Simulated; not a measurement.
# Charge state +1 of Al_i (6-fold void) in AlN (F-43m)

Aim: the structure, spin and electronic states of Al_i (6-fold void) in AlN (F-43m) with charge +1. The model is a cell of 54 host atoms with 1 Al put in.

Calculated with an electronic-structure code; plane-wave PAW DFT, r2SCAN and PBEsol; relaxation and single points of a defect supercell at fixed charge in a uniform background.

### 1. The starting structure

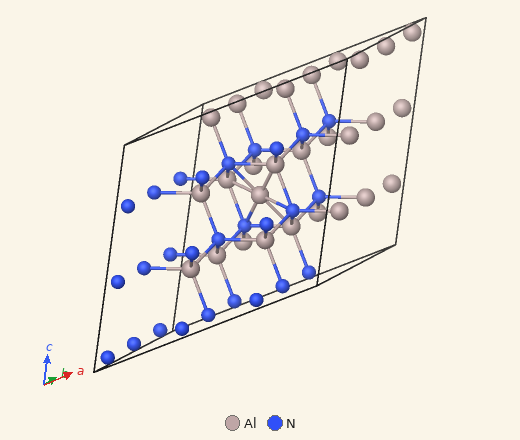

The starting structure, seen slightly off an axis (aluminium light grey, nitrogen blue). Bonds to atoms that aren't drawn are left out.

The cell holds 55 atoms: 28 Al and 27 N. Cell: a = 9.270 Å, b = 9.270 Å, c = 9.270 Å, α = 60.0°, β = 60.0°, γ = 60.0°. It derives from AlN (space group F-43m). Nearest the centre at fractional (0.875, 0.208, 0.208): Al55 at 0.00 Å, N2 at 1.81 Å, N40 at 1.81 Å, N44 at 1.81 Å, Al7 at 1.81 Å, Al3 at 1.81 Å, Al45 at 1.81 Å, Al1 at 2.84 Å. The cell carries charge +1.

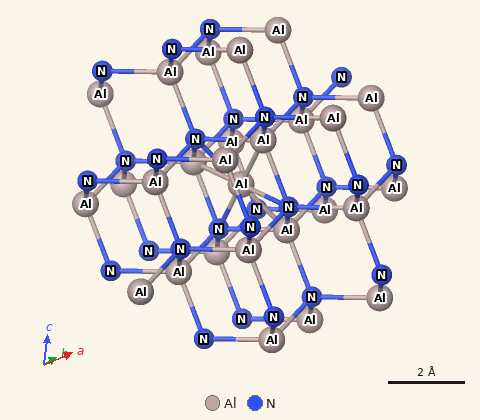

The atoms within 5 Å of the centre.

Structure file:

```xyz
55
Lattice="0.0000 6.5546 6.5546 6.5546 0.0000 6.5546 6.5546 6.5546 0.0000" Properties=species:S:1:pos:R:3 pbc="T T T"
Al    0.0000    0.0000    0.0000
N     1.0924    1.0924    1.0924
Al    2.1849    2.1849    0.0000
N     3.2773    3.2773    1.0924
Al    4.3698    4.3698    0.0000
N     5.4622    5.4622    1.0924
Al    2.1849    0.0000    2.1849
N     3.2773    1.0924    3.2773
Al    4.3698    2.1849    2.1849
N     5.4622    3.2773    3.2773
Al    6.5546    4.3698    2.1849
N     7.6471    5.4622    3.2773
Al    4.3698    0.0000    4.3698
N     5.4622    1.0924    5.4622
Al    6.5546    2.1849    4.3698
N     7.6471    3.2773    5.4622
Al    8.7395    4.3698    4.3698
N     9.8320    5.4622    5.4622
Al    0.0000    2.1849    2.1849
N     1.0924    3.2773    3.2773
Al    2.1849    4.3698    2.1849
N     3.2773    5.4622    3.2773
Al    4.3698    6.5546    2.1849
N     5.4622    7.6471    3.2773
Al    2.1849    2.1849    4.3698
N     3.2773    3.2773    5.4622
Al    4.3698    4.3698    4.3698
N     5.4622    5.4622    5.4622
Al    6.5546    6.5546    4.3698
N     7.6471    7.6471    5.4622
Al    4.3698    2.1849    6.5546
N     5.4622    3.2773    7.6471
Al    6.5546    4.3698    6.5546
N     7.6471    5.4622    7.6471
Al    8.7395    6.5546    6.5546
N     9.8320    7.6471    7.6471
Al    0.0000    4.3698    4.3698
N     1.0924    5.4622    5.4622
Al    2.1849    6.5546    4.3698
N     3.2773    7.6471    5.4622
Al    4.3698    8.7395    4.3698
N     5.4622    9.8320    5.4622
Al    2.1849    4.3698    6.5546
N     3.2773    5.4622    7.6471
Al    4.3698    6.5546    6.5546
N     5.4622    7.6471    7.6471
Al    6.5546    8.7395    6.5546
N     7.6471    9.8320    7.6471
Al    4.3698    4.3698    8.7395
N     5.4622    5.4622    9.8320
Al    6.5546    6.5546    8.7395
N     7.6471    7.6471    9.8320
Al    8.7395    8.7395    8.7395
N     9.8320    9.8320    9.8320
Al    2.7311    7.1009    7.1009
```

The host's dielectric constants go in as inputs: 4.64 for the electrons alone, 8.52 with the ions, computed on the host (DFPT, PBEsol, on the r2SCAN cell), and a cell off the functional's own equilibrium shifts the ionic part.

The cell's shortest repeat is 9.3 Å.

### 2. Relaxing the atoms, r2SCAN

Each atom starts 0.05 Å or so off its site in a random direction: a symmetric start keeps its symmetry, and would miss off-centre moves and Jahn–Teller distortions. Forces are taken at one point at (¼, ¼, ¼). The cell holds 1 electron fewer than the neutral one, with a uniform background that keeps it neutral on the whole.

The input, qp1.relax/input.yaml:

```yaml
crystal:
  lattice:
    - [0.0, 2.18487925, 2.18487925]
    - [2.18487925, 0.0, 2.18487925]
    - [2.18487925, 2.18487925, 0.0]
  atoms:
    - { symbol: Al, position: [0.0, 0.0, 0.0] }
    - { symbol: "N", position: [0.25, 0.25, 0.25] }
  supercell: [3, 3, 3]
  defects:
    - { interstitial: { symbol: Al, position: [0.875, 0.208333, 0.208333] } }
total_charge: 1
basis:
  ecutwfc: 500
  xc_grid: 2
hamiltonian:
  xc: r2scan
kpoints:
  mp_grid: { grid: [1, 1, 1], shift: [0.25, 0.25, 0.25] }
scf:
  occupations: { method: fixed }
  max_iter: 60
output:
  forces: true
  charged_corrections: { epsilon: 4.64, static_epsilon: 8.52 }
relax:
  f_tol: 0.02
  max_steps: 80
  random_displacement: { amplitude: 0.05, seed: 7006 }
checkpoint:
  write: "../qp1.relax.run"
  compress: false
  write_wavefunctions: true
  write_every: 100000
```

Command:

```console
> dft run input.yaml --threads 4 --pin off --max-ram 7536MiB --backend cpu --events-out ev --progress --plain --runs-dir out
```

Numbers of over 12 decimals in the logs are rounded to 6 here.

What it wrote:

```text
[... repeated set-up lines and file paths are left out, and long positions are rounded to six places ...]
Engine: dft, aarch64-unknown-linux-gnu
Pseudopotentials: kind: paw
Pseudopotential: Al, paw, valence charge 3, recommended cutoff 500 eV (meta_gga), Al.paw
Pseudopotential: N, paw, valence charge 5, recommended cutoff 500 eV (meta_gga), N.paw
Functional definition: r2SCAN
  parameter k0 = 0.174
  parameter k1 = 0.065
  parameter a1 = 4.9479
  exchange = r2scan_x(k0 = k0, k1 = k1, a1 = a1)
  correlation = r2scan_c
Crystal: 55 atoms, lattice volume = 563.217 Å³
Basis set: ecut = 500 eV, 14331 PW (Γ), exchange–correlation on 144×144×144 points (8 copies of the dense FFT grid, shifted against one another)
Bands: 164, of which v1, the nominal top of the filled ones, is band 109 counted from 1 (108 counted from 0)
Symmetry: 1 space group operations
k-points: 1
Non-local potential: Al, projectors of the file, l = 0: 2, l = 1: 2, l = 2: 1
Non-local potential: N, projectors of the file, l = 0: 2, l = 1: 2, l = 2: 1
PAW form: soft (Blöchl's): semilocal exchange-correlation on the pseudo side does not see the compensation charge
PAW frozen core: Al, regenerated for the run's functional (the file was generated under x = pbe(κ = 0.804, μ = 0.219515), c = pbe(β = 0.066725))
PAW frozen core: N, regenerated for the run's functional (the file was generated under x = pbe(κ = 0.804, μ = 0.219515), c = pbe(β = 0.066725))
PAW one-centre angular grid: Al, 302 points (default); XC on 160 Gauss nodes
PAW one-centre angular grid: N, 302 points (default); XC on 160 Gauss nodes
Initial density: superposition of atomic densities (neutral atoms scaled as one to the charged cell's electrons: chi_scale 0, normalization atom), corrected by the library's trained network
Initial wavefunctions: pseudopotential atomic-orbital guess
Functional: x = r2scan, c = r2scan; τ floored in thin density (d = 2e-4 eV/Å³)
SCF iter   1: F=—  HF=-25594.958734 eV  |F-HF|=—  |Δ(HF+E_count)|=         —  Δρ=1.71e-2  dr2=2.59e0  dr2_τ=4.94e0  ethr=1.77e-3  ⟨swp⟩=5.0  Hψ=574  notcnv=0  defer=52
preconditioner: auto → Resta (q_TF=auto, 2.329 Å⁻¹)  ε∞=3.6  [insulator: Δε(μ)=1.593 eV  Ē_g=14.284 eV  n_scr=112 (ndim 8)  ℏωp=23.1 eV  f_vac=0.000  ε∞_Penn≈3.6]
SCF iter   2: F=—  HF=-25596.506861 eV  |F-HF|=—  |Δ(HF+E_count)|=    1.55e0  Δρ=8.31e-3  dr2=4.63e-1  dr2_τ=2.65e-2  ethr=1.19e-3  ⟨swp⟩=2.0  Hψ=263  notcnv=0  defer=52
SCF iter   3: F=—  HF=-25596.448047 eV  |F-HF|=—  |Δ(HF+E_count)|=   5.88e-2  Δρ=2.34e-3  dr2=3.14e-2  dr2_τ=3.84e-3  ethr=2.13e-4  ⟨swp⟩=3.0  Hψ=200  notcnv=0  defer=53
SCF iter   4: F=—  HF=-25596.446834 eV  |F-HF|=—  |Δ(HF+E_count)|=   1.21e-3  Δρ=7.07e-4  dr2=2.53e-3  dr2_τ=3.67e-4  ethr=1.44e-5  ⟨swp⟩=3.0  Hψ=283  notcnv=0  defer=53
SCF iter   5: F=—  HF=-25596.446894 eV  |F-HF|=—  |Δ(HF+E_count)|=   6.04e-5  Δρ=2.59e-4  dr2=3.75e-4  dr2_τ=6.60e-5  ethr=1.16e-6  ⟨swp⟩=2.0  Hψ=226  notcnv=0  defer=53
SCF iter   6: F=—  HF=-25596.446898 eV  |F-HF|=—  |Δ(HF+E_count)|=   4.07e-6  Δρ=7.19e-5  dr2=2.59e-5  dr2_τ=2.64e-6  ethr=1.72e-7  ⟨swp⟩=2.0  Hψ=220  notcnv=0  defer=53
SCF iter   7: F=-25596.446908 eV  HF=-25596.446908 eV  |F-HF|=4.83e-8  |Δ(HF+E_count)|=   9.91e-6  Δρ=1.72e-5  dr2=1.46e-6  dr2_τ=9.62e-8  ethr=4.59e-9  ⟨swp⟩=4.0  Hψ=468  notcnv=0
SCF 1 converged in 7 iterations: F = -25596.446908 eV  dr2 = 1.46e-6
  greatest PAW one-centre occupation: 0.806 electrons in one spin orbital (limit 2), on the N atom at site 39 (counted from 0), in its partial waves of l = 0
relax step   1: F+E_penalty+E_count = -25596.44690820 eV  Δ(F+E_penalty+E_count) = +0.000e0 eV  max|allowed force component| = 1.413e1 eV/Å  Δτ_max = 0.0000 Å  (7 SCF iters, dr2 threshold 1.00e-5 eV, accepted)
[... the SCF cycles and remarks between the steps are left out from here to the last step ...]
relax step   2: F+E_penalty+E_count = -25603.52859229 eV  Δ(F+E_penalty+E_count) = -7.082e0 eV  max|allowed force component| = 5.861e0 eV/Å  Δτ_max = 0.1971 Å  (6 SCF iters, dr2 threshold 1.00e-4 eV, accepted)
relax step   3: F+E_penalty+E_count = -25605.64468369 eV  Δ(F+E_penalty+E_count) = -2.116e0 eV  max|allowed force component| = 1.938e0 eV/Å  Δτ_max = 0.1925 Å  (6 SCF iters, dr2 threshold 1.00e-4 eV, accepted)
relax step   4: F+E_penalty+E_count = -25606.12737058 eV  Δ(F+E_penalty+E_count) = -4.827e-1 eV  max|allowed force component| = 7.764e-1 eV/Å  Δτ_max = 0.2000 Å  (5 SCF iters, dr2 threshold 1.00e-4 eV, accepted)
relax step   5: F+E_penalty+E_count = -25606.52904709 eV  Δ(F+E_penalty+E_count) = -4.017e-1 eV  max|allowed force component| = 6.708e-1 eV/Å  Δτ_max = 0.1917 Å  (5 SCF iters, dr2 threshold 6.59e-5 eV, accepted)
relax step   6: F+E_penalty+E_count = -25606.96705737 eV  Δ(F+E_penalty+E_count) = -4.380e-1 eV  max|allowed force component| = 7.173e-1 eV/Å  Δτ_max = 0.1953 Å  (5 SCF iters, dr2 threshold 7.22e-5 eV, accepted)
relax step   7: F+E_penalty+E_count = -25607.14770294 eV  Δ(F+E_penalty+E_count) = -1.806e-1 eV  max|allowed force component| = 9.343e-1 eV/Å  Δτ_max = 0.1940 Å  (5 SCF iters, dr2 threshold 1.00e-4 eV, accepted)
relax step   8: F+E_penalty+E_count = -25606.87817022 eV  Δ(F+E_penalty+E_count) = +2.695e-1 eV  max|allowed force component| = 1.137e0 eV/Å  Δτ_max = 0.1948 Å  (6 SCF iters, dr2 threshold 1.00e-4 eV, rejected (line search))
relax step   9: F+E_penalty+E_count = -25607.24523144 eV  Δ(F+E_penalty+E_count) = -9.753e-2 eV  max|allowed force component| = 3.331e-1 eV/Å  Δτ_max = 0.0950 Å  (8 SCF iters, accepted)
relax step  10: F+E_penalty+E_count = -25607.26562306 eV  Δ(F+E_penalty+E_count) = -2.039e-2 eV  max|allowed force component| = 1.434e-1 eV/Å  Δτ_max = 0.0255 Å  (5 SCF iters, dr2 threshold 1.41e-5 eV, accepted)
relax step  11: F+E_penalty+E_count = -25607.27107030 eV  Δ(F+E_penalty+E_count) = -5.447e-3 eV  max|allowed force component| = 6.325e-2 eV/Å  Δτ_max = 0.0118 Å  (5 SCF iters, dr2 threshold 2.61e-6 eV, accepted)
relax step  12: F+E_penalty+E_count = -25607.27186448 eV  Δ(F+E_penalty+E_count) = -7.942e-4 eV  max|allowed force component| = 9.054e-3 eV/Å  Δτ_max = 0.0034 Å  (5 SCF iters, dr2 threshold 7.41e-7 eV, accepted)
iter 1 solved again at ethr=2.84e-11 eV; its pass at ethr=3.10e-3 eV (dr2=6.19e-8 eV) is discarded
SCF iter   1: F=—  HF=-25607.271865 eV  |F-HF|=—  |Δ(HF+E_count)|=         —  Δρ=3.27e-6  dr2=6.20e-8  dr2_τ=9.60e-9  ethr=2.84e-11  ⟨swp⟩=1.0  Hψ=386  notcnv=0  defer=46
SCF iter   2: F=-25607.271865 eV  HF=-25607.271865 eV  |F-HF|=3.45e-9  |Δ(HF+E_count)|=   3.55e-9  Δρ=1.18e-6  dr2=8.31e-9  dr2_τ=1.53e-9  ethr=2.84e-11  ⟨swp⟩=3.0  Hψ=386  notcnv=0
SCF 13 converged in 2 iterations: F = -25607.271865 eV  dr2 = 8.31e-9
relax step  13: F+E_penalty+E_count = -25607.27186451 eV  Δ(F+E_penalty+E_count) = -2.588e-8 eV  max|allowed force component| = 9.058e-3 eV/Å  Δτ_max = 0.0000 Å  (2 SCF iters, accepted)
NSCF: frozen V_eff on 1 k-points
the band table was solved once a step of the walk had ended and its energy, with any forces and stress, was formed, with the checks that follow a solve (969 applications of the Hamiltonian). They found nothing against the state; [...]
iter 1 solved again at ethr=3.80e-12 eV; its pass at ethr=3.10e-3 eV (dr2=8.29e-9 eV) is discarded
SCF iter   1: F=—  HF=-25607.271865 eV  |F-HF|=—  |Δ(HF+E_count)|=         —  Δρ=1.18e-6  dr2=8.31e-9  dr2_τ=1.52e-9  ethr=3.80e-12  ⟨swp⟩=1.0  Hψ=457  notcnv=0
SCF iter   2: F=-25607.271865 eV  HF=-25607.271865 eV  |F-HF|=1.57e-9  |Δ(HF+E_count)|=   2.83e-9  Δρ=7.57e-7  dr2=3.43e-9  dr2_τ=8.31e-11  ethr=3.80e-12  ⟨swp⟩=2.0  Hψ=277  notcnv=0
SCF 14 converged in 2 iterations: F = -25607.271865 eV  dr2 = 3.43e-9
NSCF: frozen V_eff on 1 k-points
the band table was solved once a step of the walk had ended and its energy, with any forces and stress, was formed, with the checks that follow a solve (636 applications of the Hamiltonian). They found nothing against the state; [...]
SCF converged after 2 iterations
Free energy (F): -25607.271865 eV
Harris-Foulkes:  -25607.271865 eV  (|F-HF|=1.57e-9)
Internal energy: -25607.271865 eV  (E = F + TS)
E sigma→0 (E₀):  -25607.271865 eV
Fermi energy:    10.940224 eV
--- Per-component energies (eV) ---
  E_band       = 366.979414
  E_kinetic    = 4379.286046
  E_local      = -6027.846876  (includes V_loc(G=0)·N_el)
  E_nonlocal   = 1476.312644
  E_hartree    = 2126.599472
  E_xc         = -2704.753565
  E_vxc        = -3246.761313  (∫ρ·V_xc dr)
  E_paw        = -16742.174414  (= ΣΔE_a)
  E_vpaw       = -641.078969  (= ΣTr[D̂ρ^β])
  E_aug_tail   = 0.000455  (compensation charges beyond the density's cutoff)
  E_vtau       = 173.868381  (kinetic-family band-sum trace: ∫τ·v_τ [+ j·A + Jᵃ·Aᵃ] dr)
  E_ewald      = -8112.214356
  E_core_change = -2.481269  (= ΣΔE_core)
  E_smearing   = -0.000000  (= −TS)
  E_closure    = -0.000000  (closes the sum)
  E_deformation_potential = 17.640536  (in the stress; not in F)
  Σ components = -25607.271865   (vs F -25607.271865, Δ=0.00e0)
--- Forces (eV/Å), atoms counted from 1 ---
  atom   1  Al     0.00542326     0.00010966    -0.00256298
  atom   2  N     -0.00629162     0.00825382     0.00560905
  atom   3  Al    -0.00237991    -0.00419985    -0.00014424
  [... 3 atoms left out ...]
  atom   7  Al    -0.00303488    -0.00138218    -0.00761376
  [... 30 atoms left out ...]
  atom  38  N      0.00155228     0.00448313     0.00209233
  atom  39  Al    -0.00355122     0.00021360     0.00515994
  atom  40  N      0.00452366     0.00746697    -0.00516096
  [... 3 atoms left out ...]
  atom  44  N      0.00689309    -0.00494484     0.00712199
  atom  45  Al    -0.00652811    -0.00434309    -0.00411772
  [... 9 atoms left out ...]
  atom  55  Al    -0.00063658     0.00169033     0.00240458
  max |Σ_I F_I| component: 9.63e-2 eV/Å
--- Charged-cell corrections in eV (Makov–Payne, q = +1.000 e, ε = 8.520) ---
  F (periodic)     = -25607.271865  (uncorrected; the corrections below are reported, never added to it)
  E_corr1          = +0.295549  (monopole, q²α_M/2εL)
  F Makov-Payne    = -25606.976315  (F + E_corr1; no measured alignment; for a localised charge, not one spread in a band: unchecked)
  no potential alignment in this run, which stands beside a crystal: run the host's input off dft write-host-input, and read the two finished runs by dft place-levels (neither reads a slab, a wire or a sheet, whose cell leaves a vacuum)
--- Band table (eV) ---
  k-point 0: bands = ["-9.0855", "-8.2718", "-7.8361", "-7.8357", [... 156 left out ...] "18.7010", "18.7910", "18.7916", "18.8714"]
--- Relaxed structure (13 steps of the walk, 12 accepted, 0 SCFs on fresh bases) ---
  F+E_penalty+E_count = -25607.27186451 eV   max|allowed force component| = 9.058e-3 eV/Å
  atoms:
    - { symbol: Al, position: [0.019712, -0.016442, -0.015251] }
    - { symbol: N, position: [0.084863, 0.075398, 0.076561] }
    - { symbol: Al, position: [0.013776, -0.000713, 0.346690] }
    [... 3 atoms left out ...]
    - { symbol: Al, position: [0.013775, 0.345502, 0.000514] }
    [... 30 atoms left out ...]
    - { symbol: N, position: [0.756886, 0.088590, 0.089770] }
    - { symbol: Al, position: [0.651862, -0.016445, 0.352588] }
    - { symbol: N, position: [0.743673, 0.075374, 0.417762] }
    [... 3 atoms left out ...]
    - { symbol: N, position: [0.743667, 0.416571, 0.076532] }
    - { symbol: Al, position: [0.667684, 0.345482, 0.346664] }
    [... 9 atoms left out ...]
    - { symbol: Al, position: [0.839661, 0.171391, 0.172563] }
```

It took 95 s on 4 threads of Arm Neoverse V1, shared host; peak memory 1.2 GiB; 6 min of CPU time.

The steps of the relaxation:

| step | energy less that of the first step (eV) | largest force component (eV/Å) |
| --- | --- | --- |
| 1 | 0.0000 | 14.1271 |
| 2 | -7.0817 | 5.8609 |
| 3 | -9.1978 | 1.9385 |
| 4 | -9.6805 | 0.7764 |
| 5 | -10.0821 | 0.6708 |
| 6 | -10.5201 | 0.7173 |
| 7 | -10.7008 | 0.9343 |
| 8 | -10.4313 | 1.1368 |
| 9 | -10.7983 | 0.3331 |
| 10 | -10.8187 | 0.1434 |
| 11 | -10.8242 | 0.0633 |
| 12 | -10.8250 | 0.0091 |
| 13 | -10.8250 | 0.0091 |

Relaxation step 8 was tried and not accepted.

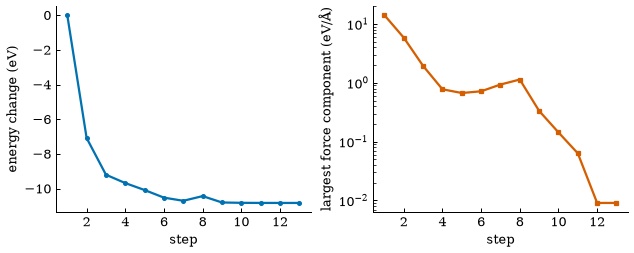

Energy and largest force along the relaxation.

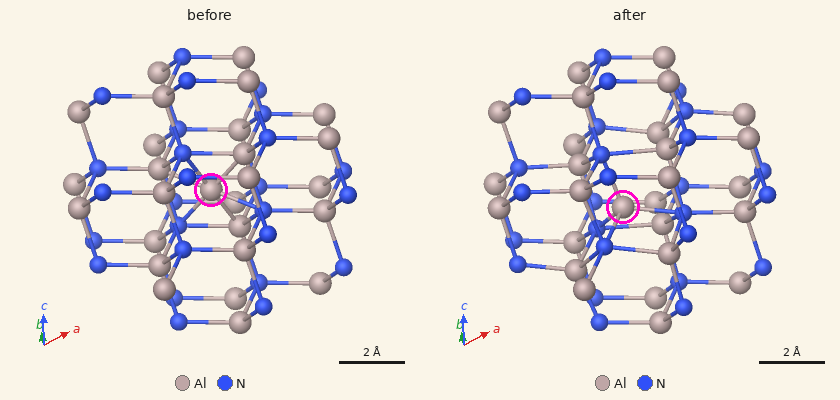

Before and after: the atoms that start within 5 Å of the centre. Al55, which moves most, is ringed if it is among them.

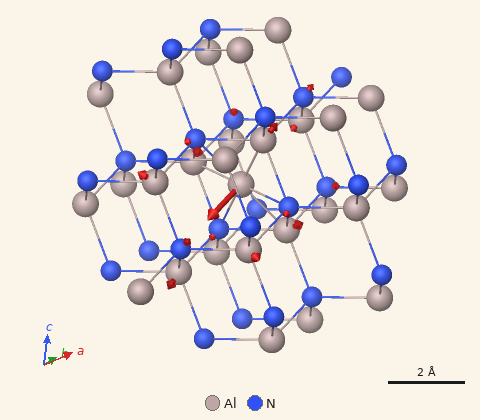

Displacements in the relaxation from the typed sites near the centre, exaggerated, the mean shift taken out; the longest in the cell stands for 0.82 Å.

The atoms that moved most (Å, from the sites as typed, ahead of the random displacement, the mean shift of all atoms taken out):

| atom | dx | dy | dz | length |
| --- | --- | --- | --- | --- |
| Al55 | -0.473 | -0.474 | -0.474 | 0.820 |
| Al45 | 0.170 | 0.086 | 0.086 | 0.209 |
| Al7 | 0.086 | 0.086 | 0.170 | 0.209 |
| Al3 | 0.086 | 0.170 | 0.086 | 0.209 |
| Al43 | 0.021 | -0.205 | 0.021 | 0.207 |
| Al39 | 0.022 | 0.021 | -0.205 | 0.207 |
| Al1 | -0.205 | 0.021 | 0.022 | 0.207 |
| N38 | 0.080 | 0.079 | 0.080 | 0.138 |

The largest force component ends at 0.0091 eV/Å, within the tolerance of 0.02 eV/Å. The energy fell by 10.82 eV, counted from the randomly displaced start.

Neighbours of Al55 at the end:

| atom | distance (Å) |
| --- | --- |
| N44 | 1.870 |
| N40 | 1.870 |
| N2 | 1.870 |
| N38 | 1.880 |
| Al45 | 2.282 |
| Al7 | 2.283 |
| Al3 | 2.283 |
| Al39 | 2.463 |
| Al43 | 2.463 |
| Al1 | 2.463 |

(Continued in part 2 of 2.)

[Logs are printed without paths, hosts, clocks, repeated set-up lines and the standing remarks that a program may print on its own settings, such as how far it seeks lower states.]

[Hosts, paths, dates, database ids (printed as entryN), source tags and the programs' standing remarks are cut or masked in the printed files.]

[A defect's name tells the site on which it was built; relaxed atoms can leave that site.]

[For some hosts the program warned that the k-mesh of the response run may be too coarse for force constants and the static dielectric constant; such warnings are not shown here.]
